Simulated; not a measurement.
**LuAs: single-point calculation**

- system: LuAs (Fm-3m, 2 atoms in the cell)
- method: DFT r2SCAN, scalar-relativistic, plane waves, PAW, no spin polarisation

The structure derives from a Materials Project entry. Figures and captions count atoms from 1; the log counts them from 0 in places.

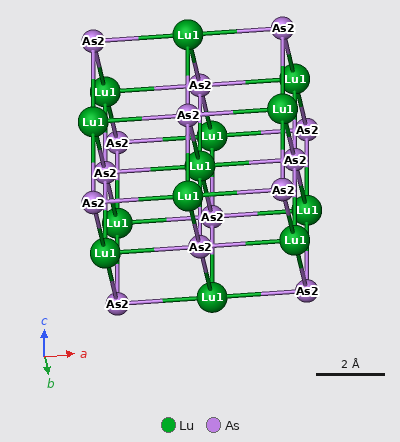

Figure 1. The structure as given in the input (ball-and-stick view of the cell 4 times as large as that of the calculation, set on its symmetry axes, seen at an oblique angle; atoms are numbered from 1 in the order of the input).

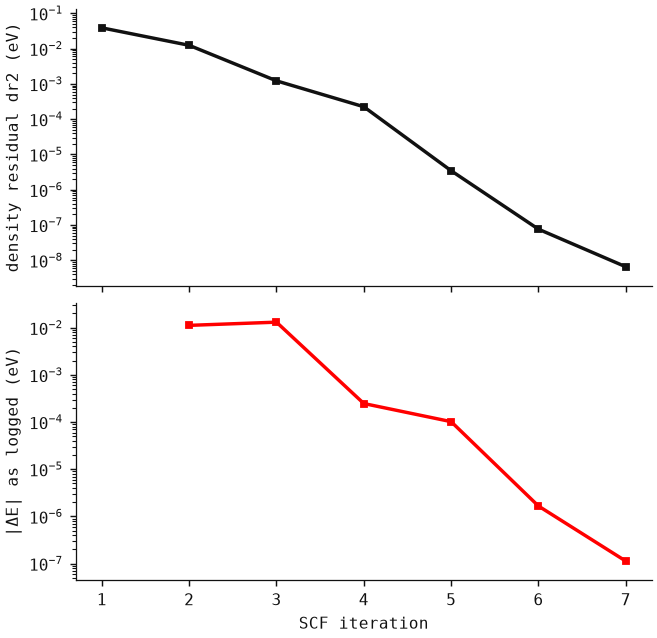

Figure 2. Convergence of the self-consistent field: density residual dr2 and size of the energy change against the SCF iteration. The residual falls at every step.

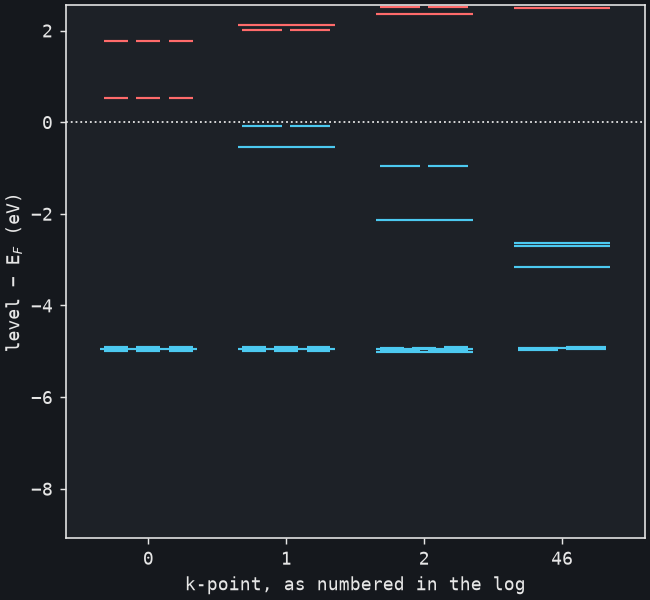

Figure 3. Kohn–Sham levels near the Fermi level (dotted) at the few k-points that the log prints; levels within 0.02 eV of each other stand side by side. The system is metallic on the full mesh.

The input that produced these results follows, with the program's output.

**The input**
```yaml
crystal:
  lattice:
    - [0.0, 2.838190747, 2.838190747]
    - [2.838190747, 0.0, 2.838190747]
    - [2.838190747, 2.838190747, 0.0]
  atoms:
    - { symbol: Lu, position: [0.5, 0.5, 0.5] }
    - { symbol: As, position: [0.0, 0.0, 0.0] }
basis:
  ecutwfc: 500
  fft_grid_basis: typed
kpoints:
  mp_grid: { grid: [10, 10, 10] }
hamiltonian:
  xc: r2scan
  pseudopotentials: { kind: paw }
scf:
  occupations: { method: gaussian, width: 0.05 }
output:
  forces: true
  stress: true
  eigenvalues: true
  bader: true
  write_density: true
  volumetric_format: npy
```

Launch command:
```bash
dft run input.yaml --threads 1 --pin off --max-ram 2560MiB --backend cpu --events-out ev --progress --plain --runs-dir out
```

**Log**
```
Engine: dft, aarch64-unknown-linux-gnu
Pseudopotentials: kind: paw
Pseudopotential: Lu, paw, valence charge 25, recommended cutoff 500 eV (meta_gga), Lu.paw
Pseudopotential: As, paw, valence charge 15, recommended cutoff 500 eV (meta_gga), As.paw
Functional definition: r2SCAN
  parameter k0 = 0.174
  parameter k1 = 0.065
  parameter a1 = 4.9479
  exchange = r2scan_x(k0 = k0, k1 = k1, a1 = a1)
  correlation = r2scan_c
Crystal: 2 atoms, lattice volume = 45.725 Å³
Basis set: ecut = 500 eV, 1211 PW (Γ), exchange–correlation on 120×120×120 points (64 copies of the dense FFT grid, shifted against one another)
Bands: 24, of which v1, the nominal top of the filled ones, is band 20 counted from 1 (19 counted from 0)
Symmetry: 48 space group operations
Space group: Fm-3m (ITA 225), of the structure as read, at distance tolerance 3.6e-5 Å
k-points: 47 of 1000
Non-local potential: Lu, projectors of the file, l = 0: 3, l = 1: 2, l = 2: 2, l = 3: 3
Non-local potential: As, projectors of the file, l = 0: 2, l = 1: 2, l = 2: 3, l = 3: 1
PAW form: soft (Blöchl's): semilocal exchange-correlation on the pseudo side does not see the compensation charge
PAW frozen core: Lu, regenerated for the run's functional (the file was generated under x = pbe(κ = 0.804, μ = 0.2195149727645171), c = pbe(β = 0.06672455060314922))
PAW frozen core: As, regenerated for the run's functional (the file was generated under x = pbe(κ = 0.804, μ = 0.2195149727645171), c = pbe(β = 0.06672455060314922))
PAW one-centre angular grid: Lu, 974 points (default); XC on 160 Gauss nodes
PAW one-centre angular grid: As, 590 points (default); XC on 160 Gauss nodes
Initial density: superposition of atomic densities (neutral atoms: chi_scale 0, normalization atom), corrected by the library's trained network
Initial wavefunctions: pseudopotential atomic-orbital guess
Functional: x = r2scan, c = r2scan; τ floored in thin density (d = 2e-4 eV/Å³)
SCF iter   1: F=—  HF=-19611.688504 eV  |F-HF|=—  |Δ(HF+E_count)|=         —  Δρ=9.04e-3  dr2=3.88e-2  dr2_τ=1.76e-2  ethr=1.77e-3  ⟨swp⟩=5.1  Hψ=5492  notcnv=0
preconditioner: auto → none  [insulator: Δε(μ)=0.309 eV  Ē_g=13.882 eV  σ=0.050 eV  W_gap=0.52  n_scr=14 (ndim 8)  ℏωp=29.1 eV  f_vac=0.000  D(μ)=0.30/eV (n_scr^D=0)  ε∞_Penn≈5.4]
SCF iter   2: F=—  HF=-19611.699667 eV  |F-HF|=—  |Δ(HF+E_count)|=   1.12e-2  Δρ=6.75e-3  dr2=1.24e-2  dr2_τ=3.14e-3  ethr=9.71e-5  ⟨swp⟩=3.3  Hψ=3767  notcnv=0  defer=1
SCF iter   3: F=—  HF=-19611.686586 eV  |F-HF|=—  |Δ(HF+E_count)|=   1.31e-2  Δρ=2.45e-3  dr2=1.22e-3  dr2_τ=2.00e-4  ethr=3.11e-5  ⟨swp⟩=3.0  Hψ=3226  notcnv=0  defer=1
SCF iter   4: F=—  HF=-19611.686833 eV  |F-HF|=—  |Δ(HF+E_count)|=   2.47e-4  Δρ=1.16e-3  dr2=2.25e-4  dr2_τ=2.46e-5  ethr=3.06e-6  ⟨swp⟩=2.0  Hψ=2041  notcnv=0  defer=1
SCF iter   5: F=—  HF=-19611.686935 eV  |F-HF|=—  |Δ(HF+E_count)|=   1.02e-4  Δρ=1.26e-4  dr2=3.46e-6  dr2_τ=1.35e-7  ethr=5.63e-7  ⟨swp⟩=2.0  Hψ=1725  notcnv=0  defer=1
SCF iter   6: F=—  HF=-19611.686937 eV  |F-HF|=—  |Δ(HF+E_count)|=   1.66e-6  Δρ=2.10e-5  dr2=7.62e-8  dr2_τ=1.84e-8  ethr=2.50e-10  ⟨swp⟩=8.3  Hψ=8594  notcnv=0
SCF iter   7: F=-19611.686937 eV  HF=-19611.686937 eV  |F-HF|=1.84e-9  |Δ(HF+E_count)|=   1.13e-7  Δρ=5.53e-6  dr2=6.56e-9  dr2_τ=6.09e-10  ethr=1.90e-10  ⟨swp⟩=3.6  Hψ=5351  notcnv=0
SCF 1 converged in 7 iterations: F = -19611.686937 eV  dr2 = 6.56e-9
  greatest PAW one-centre occupation: 0.999 electrons in one spin orbital (limit 2), on the As atom at site 1 (counted from 0), in its partial waves of l = 2
SCF converged after 7 iterations
Free energy (F): -19611.686937 eV
Harris-Foulkes:  -19611.686937 eV  (|F-HF|=1.84e-9)
Internal energy: -19611.686566 eV  (E = F + TS)
E sigma→0 (E₀):  -19611.686751 eV
Entropy (-TS):   -0.000371 eV (-0.185 meV/atom)
Fermi energy:    13.427968 eV
--- Per-component energies (eV) ---
  E_band       = -202.862851
  E_kinetic    = 524.391354
  E_local      = -8214.816969  (includes V_loc(G=0)·N_el)
  E_nonlocal   = -100.947464
  E_hartree    = 3681.725920
  E_xc         = -290.777872
  E_vxc        = -378.867640  (∫ρ·V_xc dr)
  E_paw        = -9230.778244  (= ΣΔE_a)
  E_vpaw       = 583.801896  (= ΣTr[D̂ρ^β])
  E_aug_tail   = 0.000006  (compensation charges beyond the density's cutoff)
  E_vtau       = 20.125348  (kinetic-family band-sum trace: ∫τ·v_τ [+ j·A + Jᵃ·Aᵃ] dr)
  E_ewald      = -5979.703412
  E_core_change = -0.779885  (= ΣΔE_core)
  E_smearing   = -0.000371  (= −TS)
  E_closure    = -0.000000  (closes the sum)
  Σ components = -19611.686937   (vs F -19611.686937, Δ=0.00e0)
--- Forces (eV/Å), atoms counted from 1 ---
  atom   1  Lu     0.00000000    -0.00000000    -0.00000000
  atom   2  As    -0.00000000     0.00000000     0.00000000
  max |Σ_I F_I| component: 1.15e-28 eV/Å
--- Stress (GPa, compression-positive) ---
        0.002928      -0.000000      -0.000000
        0.000000       0.002928       0.000000
        0.000000      -0.000000       0.002928
  P = ⅓ Tr σ = 0.0029 GPa (0.029 kbar)
--- Band table (eV; the first three rows and the last of 47) ---
  k-point 0: bands = ["-44.3650", "-21.7341", "-21.7341", "-21.7168", "-21.7168", "-21.7168", "-14.3612", "-14.3612", "-14.3612", "1.3378", "8.4315", "8.4315", "8.4315", "8.4792", "8.5215", "8.5215", "8.5215", "13.9560", "13.9560", "13.9560", "15.1973", "15.1973", "15.1973", "16.0269"]
  k-point 1: bands = ["-44.3646", "-21.7344", "-21.7344", "-21.7167", "-21.7167", "-21.7167", "-14.3746", "-14.3617", "-14.3617", "1.4660", "8.4280", "8.4370", "8.4370", "8.4810", "8.5183", "8.5183", "8.5217", "12.8850", "13.3468", "13.3468", "15.4371", "15.4371", "15.5399", "16.7642"]
  k-point 2: bands = ["-44.3637", "-21.7350", "-21.7350", "-21.7167", "-21.7164", "-21.7164", "-14.4095", "-14.3632", "-14.3632", "1.8278", "8.4178", "8.4527", "8.4527", "8.4859", "8.5104", "8.5104", "8.5220", "11.2826", "12.4666", "12.4666", "15.7892", "15.9319", "15.9319", "18.2177"]
  k-point 46: bands = ["-44.3600", "-21.7351", "-21.7334", "-21.7165", "-21.7156", "-21.7145", "-14.4509", "-14.4302", "-14.4066", "2.9434", "8.4557", "8.4718", "8.4865", "8.5005", "8.5023", "8.5095", "8.5190", "10.2733", "10.7257", "10.7852", "15.9159", "17.1348", "17.5303", "18.8894"]
--- Bader charges: 2 sites ---
  site symbol  charge [e]  shift [e]
     0     Lu      1.7856     0.0001
     1     As     -1.7856     0.0001
  estimated error of the sums over rays = 4.1e-4 e
```

**Summary**

| quantity | value |
| --- | --- |
| outcome | converged |
| space group (tolerance 0.01 Å) | Fm-3m (225) |
| electrons treated | 40 |
| free energy | −19611.6869 eV |
| Fermi energy | 13.428 eV |
| gap on the k-point mesh | none (metallic) |
| pressure | 0.00 GPa |
| largest force (length of the vector) | under 0.001 eV/Å |
| hardware | 1 thread of Arm Neoverse V1, 112 GiB of memory available, shared host |
| wall time | 18 s |
| peak memory | 0.47 GiB |
